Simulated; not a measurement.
# MoH₄ (quintet): one geometry, many settings

Aim: run MoH₄ (quintet) at one geometry under a spread of methods and options, and see what each costs and gives.

Method: the settings change from run to run; program: unnamed code, Gaussian basis.

24 further runs of the same task are left out: 5 for a known fault of the program, 10 that didn't finish, 9 set aside as unsound or not needed.

### 1 The system

The geometry is a PBE0/def2-TZVP stationary point (not a proven minimum) of the parent state, kept for this charge and spin. No spin-orbit coupling is included. Elements past krypton take def2 core potentials.

5 atoms, charge 0, spin multiplicity 5.

Atoms are counted from 1 here; the program's logs count them from 0.

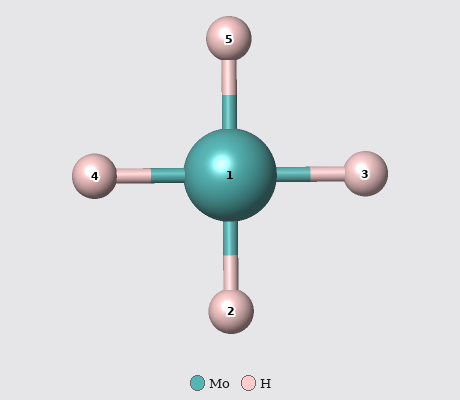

The geometry (molybdenum teal, hydrogen pink); atoms are numbered from 1 in the order of the file.

As a file:

```
Mo    0.0000    0.0000    0.0000
H     0.0000    1.2810    1.2713
H     0.0007   -1.2713    1.2810
H    -0.0007    1.2713   -1.2810
H     0.0000   -1.2810   -1.2713
```

### 2 MP2 on UHF/def2-SVP

File in.yaml:

```yaml
crystal:
  periodic: [false, false, false]
  atoms:
    - {symbol: Mo, position_ang: [0.000000, 0.000000, 0.000000]}
    - {symbol: H, position_ang: [0.000000, 1.281000, 1.271300]}
    - {symbol: H, position_ang: [0.000700, -1.271300, 1.281000]}
    - {symbol: H, position_ang: [-0.000700, 1.271300, -1.281000]}
    - {symbol: H, position_ang: [0.000000, -1.281000, -1.271300]}
basis:
  gaussian: {orbitals: def2-SVP}
magnetization: {spin_polarized: true, initial_magnetization: 4}
correlation: {method: mp2, electrons: valence}
accuracy: high
scf: {lower_state_search: light}
output: {forces: true}
```

Launch:

```sh
dft run in.yaml --threads 1 --pin off --events-out ev --progress --plain --max-ram 2393MiB
```

Log, shortened:

```text
Functional definition: HF
  name "HF"
  cite "Fock, Z. Phys. 61, 126 (1930) doi:10.1007/BF01340294"
  parent pbe
[...]
1162 factors; integrals over basis functions are off by at most 3.2e-9 eV
[...]
mean field -1894.64090108 eV, -69.6267688811 hartree, gradient 1.9e-8 eV, S^2 6.086230; 36 other end points of the search recorded, 0 dependent functions left out
reference -1894.64090108 eV, -69.6267688811 hartree; 11, 7 occupied and 40, 44 virtual orbitals, 1162 factors
second order -7.91866479 eV of doubles, -0.00000000 eV of singles
[...]
Total energy: -1902.55956588 eV, -69.9177744447 hartree
Atom 0 at     0.000000     0.000000     0.000000 Å, force    -0.000000    -0.000000    -0.000000 eV/Å
Atom 1 at     0.000000     1.281000     1.271300 Å, force     0.000000    -0.387250    -0.384318 eV/Å
Atom 2 at     0.000700    -1.271300     1.281000 Å, force    -0.000007     0.012356    -0.012450 eV/Å
Atom 3 at    -0.000700     1.271300    -1.281000 Å, force     0.000007    -0.012356     0.012450 eV/Å
Atom 4 at     0.000000    -1.281000    -1.271300 Å, force    -0.000000     0.387250     0.384318 eV/Å
Dipole moment:    -0.000000     0.000000     0.000000 e Å
```

It took 7.5 s on 1 thread of Arm Neoverse V2, shared host.

From the report: ⟨S²⟩ of the determinant 6.086 (pure quintet: 6.00).

### 3 CISD/def2-SVP

Edit in.yaml of step 2 so:

```diff
@@ -10,6 +10,5 @@
   gaussian: {orbitals: def2-SVP}
-magnetization: {spin_polarized: true, initial_magnetization: 4}
-correlation: {method: mp2, electrons: valence}
-accuracy: high
-scf: {lower_state_search: light}
+magnetization: {spin_polarized: false, initial_magnetization: 4}
+hamiltonian: {pseudopotentials: {relativity: none}}
+correlation: {active_space: {ras: {orbitals: [3, 4, 40], electrons: 10, max_holes: 2, max_particles: 2}, fixed_orbitals: true}}
 output: {forces: true}
```

Launched as before.

Log, shortened:

```text
Functional definition: HF
  name "HF"
  cite "Fock, Z. Phys. 61, 126 (1930) doi:10.1007/BF01340294"
  parent pbe
[...]
535 factors; integrals over basis functions are off by at most 1.6e-3 eV
[...]
mean field -1894.38456345 eV, -69.6173486470 hartree, gradient 3.0e-6 eV, S^2 6.000000; 29 other end points of the search recorded, 0 dependent functions left out
reference -1894.38456345 eV, -69.6173486470 hartree; 11, 7 occupied and 40, 44 virtual orbitals, 535 factors
state -1898.79988870 eV, -69.7796088570 hartree
[...]
WARN: the results are in doubt because the forces break the atoms' symmetry
Total energy: -1898.79988870 eV, -69.7796088570 hartree
Atom 0 at     0.000000     0.000000     0.000000 Å, force     0.000499    -0.906647     0.913564 eV/Å
Atom 1 at     0.000000     1.281000     1.271300 Å, force    -0.000023     0.216015     0.129353 eV/Å
Atom 2 at     0.000700    -1.271300     1.281000 Å, force    -0.000301     0.545768    -0.549933 eV/Å
Atom 3 at    -0.000700     1.271300    -1.281000 Å, force    -0.000152     0.275855    -0.277959 eV/Å
Atom 4 at     0.000000    -1.281000    -1.271300 Å, force    -0.000023    -0.130991    -0.215025 eV/Å
Dipole moment:    -0.000080     0.144964    -0.146071 e Å
In doubt: the forces break the atoms' symmetry
```

Wall time 29 s (1 thread of Arm Neoverse V2, shared host); peak memory 0.26 GiB.

From the report: 100,521 determinants. Mind the lines of doubt at the end of the log.

### 4 CCSD(T) on UHF/def2-SVP

File in.yaml:

```yaml
crystal:
  periodic: [false, false, false]
  atoms:
    - {symbol: Mo, position_ang: [0.000000, 0.000000, 0.000000]}
    - {symbol: H, position_ang: [0.000000, 1.281000, 1.271300]}
    - {symbol: H, position_ang: [0.000700, -1.271300, 1.281000]}
    - {symbol: H, position_ang: [-0.000700, 1.271300, -1.281000]}
    - {symbol: H, position_ang: [0.000000, -1.281000, -1.271300]}
basis:
  gaussian: {orbitals: def2-SVP, fitting: {mean_field: def2-universal-jkfit}}
magnetization: {spin_polarized: true, initial_magnetization: 4}
correlation: {method: ccsd_t, electrons: all}
```

Launched as before.

Log, shortened:

```text
Functional definition: HF
  name "HF"
  cite "Fock, Z. Phys. 61, 126 (1930) doi:10.1007/BF01340294"
  parent pbe
[...]
327 factors; integrals over basis functions are off by at most 3.4e-1 eV
[...]
mean field -1894.64077725 eV, -69.6267643302 hartree, gradient 2.2e-6 eV, S^2 6.086204; 49 other end points of the search recorded, 0 dependent functions left out
determinant -1894.64077725 eV, -69.6267643302 hartree, with singles and doubles -1903.33744230 eV, -69.9463608761 hartree
determinant -1894.63395048 eV, -69.6265134511 hartree, with singles and doubles -1903.29838734 eV, -69.9449256328 hartree
determinant -1894.62875452 eV, -69.6263225032 hartree, with singles and doubles -1903.38116545 eV, -69.9479676723 hartree
determinant -1894.38409400 eV, -69.6173313948 hartree, with singles and doubles -1903.18482598 eV, -69.9407523299 hartree
[...]
determinant -1894.64077725 eV, -69.6267643302 hartree, with singles and doubles -1903.37444029 eV, -69.9477205270 hartree
determinant -1894.63395048 eV, -69.6265134511 hartree, with singles and doubles -1903.30169817 eV, -69.9450473034 hartree
determinant -1894.62875452 eV, -69.6263225032 hartree, with singles and doubles -1903.38268745 eV, -69.9480236045 hartree
determinant -1894.38409400 eV, -69.6173313948 hartree, with singles and doubles -1903.18586867 eV, -69.9407906480 hartree
determinant -1894.22214392 eV, -69.6113798393 hartree, with singles and doubles -1902.91162706 eV, -69.9307124547 hartree
reference -1894.62875452 eV, -69.6263225032 hartree; 11, 7 occupied and 40, 44 virtual orbitals, 327 factors
second order -7.96396586 eV of doubles, -0.00000000 eV of singles
cycle   1  -8.26509472 eV  change   -5.5e-1 eV  update   8.5e-2
[...]
cycle  12  -8.75394033 eV  change   -1.2e-5 eV  update   1.2e-5
perturbative correction -0.28131811 eV, -0.0103382500 hartree
WARN: these amplitudes may be one of several solutions (largest doubles amplitude 0.11, level shift 1.24 eV)
Total energy: -1903.66401296 eV, -69.9583621266 hartree
```

Wall time 38 s (1 thread of Arm Neoverse V2, shared host).

From the report: ⟨S²⟩ of the determinant 6.073 (pure quintet: 6.00); correlation -9.0353 eV; T1 0.023; largest double amplitude 0.11. The report flags that the cluster equations may have other roots.

### 5 The runs in one table

 † marks a result that the program doubts.

| level | correlated | functions | energy (eV) | time |
| --- | --- | --- | --- | --- |
| MP2 on UHF/def2-SVP | valence | 51 | -1902.5596 | 7.5 s |
| CISD/def2-SVP † | outside noble gas | 51 | -1898.7999 | 29 s |
| CCSD(T) on UHF/def2-SVP † | all | 51 | -1903.6640 | 38 s |

### 6 Results

```
quantity                            value
    runs                                3
quickest       MP2 on UHF/def2-SVP, 7.5 s
 slowest  CCSD(T) on UHF/def2-SVP †, 38 s
```

**Reading.** Total energies in different bases, with other cores or another treatment of relativity can't be set against each other. CCSD(T) on UHF/def2-SVP † took 5 times as long as MP2 on UHF/def2-SVP; the jobs differ in more than the method.
